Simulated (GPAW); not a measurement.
**I K-edge XANES of AgI (F-43m)**

Aim: the dependence of the I K near-edge features of AgI (F-43m) on volume.

Main program and level: GPAW 26.7.0; X-ray absorption from dipole matrix elements to empty bands, plane-wave PAW revPBE.

The database entry behind the starting cell differs from later determinations by our own check (about 0.3 % short), so it need not match the best structure at ambient conditions.

### Step 1. Set-up

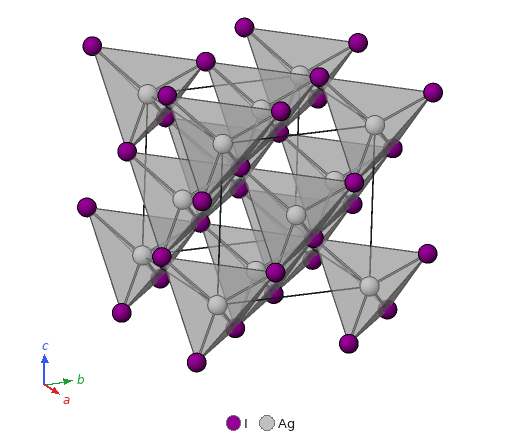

The starting structure, seen slightly off an axis (iodine purple, silver light grey). This picture shows the conventional cell, with its axes. Some periodic images of atoms are drawn too.

As a file:

```xyz
2
Lattice="0.0000 3.2365 3.2365 3.2365 0.0000 3.2365 3.2365 3.2365 0.0000" Properties=species:S:1:pos:R:3 pbc="T T T"
I     4.8548    4.8548    4.8548
Ag    0.0000    0.0000    0.0000
```

### Step 2. The field without a hole

A plain self-consistent run shows whether there is a gap, which decides the set-up of the core-hole run.

Contents of scf.py:

```python
import numpy as np
from ase import Atoms
from ase.parallel import parprint, paropen
from gpaw import GPAW, PW, FermiDirac, Mixer, MixerDif, setup_paths
from gpaw.test import gen
setup_paths.insert(0, '.')
gen('I', name='nch1s', xcname='revPBE', corehole=(1, 0, 0), write_xml=True)
from gpaw.mpi import world
world.barrier()

atoms = Atoms('IAg',
    cell=[[0, 3.2365, 3.2365],
     [3.2365, 0, 3.2365],
     [3.2365, 3.2365, 0]],
    scaled_positions=[[0.75, 0.75, 0.75],
     [0, 0, 0]],
    pbc=True)
atoms.calc = calc = GPAW(legacy_gpaw=True, mode=PW(430), xc='revPBE', setups={0: 'nch1s'},
    kpts={'size': (7, 7, 7), 'gamma': True}, occupations=FermiDirac(0.05),
    charge=0, mixer=Mixer(0.1, 5, 50), maxiter=150,
    convergence={'density': 0.0001}, txt='scf.txt')
energy = atoms.get_potential_energy() + calc.get_reference_energy()
ef = calc.get_fermi_level()
out = dict(energy=energy, fermi=ef, forces=atoms.get_forces().tolist())
parprint(f'all-electron energy {energy:.4f} eV, Fermi level {ef:.4f} eV')
ev = np.array([[calc.get_eigenvalues(k, s) for k in range(len(calc.get_ibz_k_points()))] for s in range(calc.get_number_of_spins())])
out['homo'], out['lumo'], out['counts'] = ev[ev < ef].max(), ev[ev > ef].min(), sorted(set((ev < ef).sum((0, 2)).tolist()))
out['filled'] = (ev[:, 0] < ef).sum(1).tolist()
import json
with paropen('out.json', 'w') as f:
    json.dump(out, f)
```

Run with:

```
$ OMP_NUM_THREADS=1 mpirun -n 2 gpaw python scf.py
```

Numbers of over 12 decimals in the logs are rounded to 6 here.

The log of the run:

```text
Input parameters:
  convergence: {density: 0.0001}
  kpts: {gamma: True,
         size: (7, 7, 7)}
  maxiter: 150
  mixer: {backend: pulay,
          beta: 0.1,
          method: separate,
          nmaxold: 5,
          weight: 50}
  mode: {ecut: 430.0,
         name: pw}
  occupations: {fixmagmom: False,
                name: fermi-dirac,
                width: 0.05}
  setups: {0: nch1s}
  xc: revPBE

Initialize ...

[... PAW data sets ...]

Reference energy: -338151.474825  # eV

Spin-paired calculation

[... convergence settings ...]
Symmetries present (total): 24
  [... symmetry matrices ...]

343 k-points: 7 x 7 x 7 Monkhorst-Pack grid
20 k-points in the irreducible part of the Brillouin zone
       k-points in crystal coordinates                weights
   0:     0.00000000    0.00000000    0.00000000          1/343
   1:     0.14285714    0.14285714    0.00000000          6/343
   2:     0.14285714    0.14285714    0.14285714          8/343
   3:     0.28571429    0.14285714    0.14285714         12/343
   4:     0.28571429    0.28571429    0.00000000          6/343
   5:     0.28571429    0.28571429    0.14285714         24/343
   6:     0.28571429    0.28571429    0.28571429          8/343
   7:     0.42857143   -0.28571429   -0.28571429         12/343
   8:     0.42857143    0.28571429   -0.42857143         48/343
   9:     0.42857143    0.28571429   -0.28571429         24/343
          ...
  19:     0.42857143    0.42857143    0.42857143          8/343

Wave functions: Plane wave expansion
  Cutoff energy: 430.000 eV
  Number of coefficients (min, max): 1362, 1392
  Pulay-stress correction: 0.000000 eV/Ang^3 (de/decut=0.000000)
  Using FFTW library
  Wavefunction extrapolation:
    Improved wavefunction reuse through dual PAW basis

Occupation numbers: Fermi-Dirac:
  width: 0.0500  # eV

Eigensolver
   Davidson(niter=2)

Densities:
  Coarse grid: 24*24*24 grid
  Fine grid: 48*48*48 grid
  Total Charge: 0.000000

Density mixing:
  Method: separate
  Backend: pulay
  Linear mixing parameter: 0.1
  old densities: 5
  Width of damping distribution: 1.1
  Damping of long wavelength oscillations: 50

[... Hamiltonian set-up ...]
Number of atoms: 2
Number of atomic orbitals: 16
Number of bands in calculation: 16
Number of valence electrons: 24
Bands to converge: occupied

... initialized

Initializing position-dependent things.

Density initialized from atomic densities
Creating initial wave functions:
  16 bands from LCAO basis set

                      I

       Ag

Atomic positions and initial magnetic moments

Positions:
   0 I      4.854750    4.854750    4.854750    ( 0.0000,  0.0000,  0.0000)
   1 Ag     0.000000    0.000000    0.000000    ( 0.0000,  0.0000,  0.0000)

Unit cell:
           periodic     x           y           z      points  spacing
  1. axis:    yes    0.000000    3.236500    3.236500    24     0.1557
  2. axis:    yes    3.236500    0.000000    3.236500    24     0.1557
  3. axis:    yes    3.236500    3.236500    0.000000    24     0.1557

  Lengths:   4.577102   4.577102   4.577102
  Angles:   60.000000  60.000000  60.000000

Effective grid spacing dv^(1/3) = 0.1699

iter:   1    -4.266179
iter:   2    -4.236876   -2.05  -1.70
iter:   3    -4.203958   -2.06  -1.74
iter:   4    -4.202853   -3.17  -1.93
iter:   5    -4.211490c  -2.96  -1.92
iter:   6    -4.205249c  -3.22  -2.61
iter:   7    -4.206374c  -3.65  -2.78
iter:   8    -4.205346c  -4.16  -3.02
iter:   9    -4.205402c  -4.60  -3.45
iter:  10    -4.205383c  -5.80  -3.52
iter:  11    -4.205376c  -6.08  -4.05c
iter:  12    -4.205376c  -6.91  -4.49c
iter:  13    -4.205376c  -8.24c -4.66c

Converged after 13 iterations.

Dipole moment: (4.784562, 4.784562, 4.784562) |e|*Ang

Energy contributions relative to reference atoms: (reference = -338151.474825)

Kinetic:        +12.272770
Potential:      -11.888985
External:        +0.000000
XC:              -4.706717
Entropy (-ST):   -0.000000
Local:           +0.117556
SIC:             +0.000000
--------------------------
Free energy:     -4.205376
Extrapolated:    -4.205376

Showing only first 2 kpts
 Kpt  Band  Eigenvalues  Occupancy
  0    10      3.24473    2.00000
  0    11      3.24473    2.00000
  0    12      4.73029    0.00000
  0    13      9.04297    0.00000

  1    10      2.87682    2.00000
  1    11      2.87682    2.00000
  1    12      5.74598    0.00000
  1    13      8.34188    0.00000

Fermi level: 4.02267

Gap: 1.486 eV
Transition (v -> c):
  (s=0, k=0, n=11, [0.00, 0.00, 0.00]) -> (s=0, k=0, n=12, [0.00, 0.00, 0.00])
No difference between direct/indirect transitions

Forces in eV/Ang:
  0 I    -0.00000    0.00000   -0.00000
  1 Ag   -0.00000    0.00000   -0.00000
Scalar-relativistic atomic revPBE calculation for I (Iodine, Z=53)
Core hole in 1s state (1s occupation: 2.0)
750 radial gridpoints.
|------------------------------------------------|
|------------------------------------------------|
[... the atom generator's iteration count ...]

Energy contributions:
-------------------------
Kinetic:    +7458.219473
XC:          -181.213862
Potential: -14389.746567
-------------------------
Total:      -7112.740956

state      eigenvalue         ekin         rmax
-----------------------------------------------
1s^2.0 : -1210.529000  1546.085059        0.018
2s^2.0 :  -187.106487   323.841455        0.099
2p^6.0 :  -168.095031   304.804532        0.079
3s^2.0 :   -37.766815    94.309455        0.286
3p^6.0 :   -31.582121    87.268161        0.279
3d^10.0:   -22.268103    79.659917        0.232
4s^2.0 :    -6.629848    26.641015        0.681
4p^6.0 :    -4.688591    22.944306        0.715
4d^10.0:    -1.846730    16.737145        0.778
5s^2.0 :    -0.636574     4.392487        1.708
5p^5.0 :    -0.258981     2.721582        2.033
-----------------------------------------------
(units: Bohr and Hartree)

Generating PAW setup
Kinetic energy of the core from tauc = 7675.632281585898
Cutoffs:
rc(s)=2.200
rc(p)=2.200
rc(d)=2.200
rc(vbar)=1.980
rc(comp)=2.200
rc(nct)=2.200

Kinetic energy of the core states: 7435.826588
Charge: 0.0
Core electrons: 46.0
Valence electrons: 7.0
Pseudo-core charge: 1.937080
Shape function alpha=2.066
Pseudo-electron charge 9.795966
state    eigenvalue         norm
--------------------------------
5s(2) :    -0.636574     1.300942
*s    :     0.363426
5p(5) :    -0.258981     1.051400
*p    :     0.741019
*d    :     0.000000
--------------------------------

Diagonalizing with gridspacing h=0.050

state   all-electron     PAW
-------------------------------
5s:      -0.636574    -0.636963
5p:      -0.258981    -0.259287
*d:                    0.032953
*f:                    0.070574
-------------------------------
all-electron energy -338155.6802 eV, Fermi level 4.0227 eV
```

Wall time 7.1 s (2 MPI ranks of Arm Neoverse V2, shared host); peak memory 0.18 GiB.

The mesh shows a gap of 1.49 eV, so the hole is first treated in a charged cell, without the excited electron.

### Step 3. Supercell without a hole, the energy reference

The photon energy needs a difference of total energies, so the cell and mesh of the coming hole run are first run without a hole.

Changes to scf.py since step 2:

```diff
@@ -10,11 +10,17 @@
 
-atoms = Atoms('IAg',
-    cell=[[0, 3.2365, 3.2365],
-     [3.2365, 0, 3.2365],
-     [3.2365, 3.2365, 0]],
+atoms = Atoms('I4Ag4',
+    cell=[[0, 0, 6.473],
+     [6.473, 0, 0],
+     [0, 6.473, 0]],
     scaled_positions=[[0.75, 0.75, 0.75],
-     [0, 0, 0]],
+     [0.75, 0.25, 0.25],
+     [0.25, 0.25, 0.75],
+     [0.25, 0.75, 0.25],
+     [0, 0, 0],
+     [0, 0.5, 0.5],
+     [0.5, 0.5, 0],
+     [0.5, 0, 0.5]],
     pbc=True)
 atoms.calc = calc = GPAW(legacy_gpaw=True, mode=PW(430), xc='revPBE', setups={0: 'nch1s'},
-    kpts={'size': (7, 7, 7), 'gamma': True}, occupations=FermiDirac(0.05),
+    kpts={'size': (3, 3, 3), 'gamma': True}, occupations=FermiDirac(0.02),
     charge=0, mixer=Mixer(0.1, 5, 50), maxiter=150,
```

The log of the run:

```text
Input parameters:
  convergence: {density: 0.0001}
  kpts: {gamma: True,
         size: (3, 3, 3)}
  maxiter: 150
  mixer: {backend: pulay,
          beta: 0.1,
          method: separate,
          nmaxold: 5,
          weight: 50}
  mode: {ecut: 430.0,
         name: pw}
  occupations: {fixmagmom: False,
                name: fermi-dirac,
                width: 0.02}
  setups: {0: nch1s}
  xc: revPBE

Initialize ...

[...]
5s(2) :    -0.636574     1.300942
*s    :     0.363426
5p(5) :    -0.258981     1.051400
*p    :     0.741019
*d    :     0.000000
--------------------------------

Diagonalizing with gridspacing h=0.050

state   all-electron     PAW
-------------------------------
5s:      -0.636574    -0.636963
5p:      -0.258981    -0.259287
*d:                    0.032953
*f:                    0.070574
-------------------------------
all-electron energy -1352622.7187 eV, Fermi level 4.0280 eV
[key lines of the parts left out:]
Converged after 13 iterations.
Dipole moment: (-0.000015, -0.000015, -0.000015) |e|*Ang
Free energy:    -16.824178
Fermi level: 4.02804
```

It took 21 s on 2 MPI ranks; peak memory 0.26 GiB; 42 s of CPU time.

Reference energy: -1352622.719 eV with the cores included.

(Part 1 of 3 ends here.)

[Banner, clock and machine lines of the logs are left out without a mark of their own.]

[Logs are printed without paths, hosts, clocks, repeated set-up lines and the standing remarks that a program may print on its own settings, such as how far it seeks lower states.]

[Hosts, paths, dates, database ids (printed as entryN), source tags and the programs' standing remarks are cut or masked in the printed files.]

[Lists of maxima count a maximum above −3 eV only where it reaches 4 % of the highest in the window and stands out from its surroundings by 2 % of it (1.5 % where it reaches 55 %); shoulders and weaker maxima are passed over, and of the rest the first, up to two pre-edge ones and the few strongest are named.]
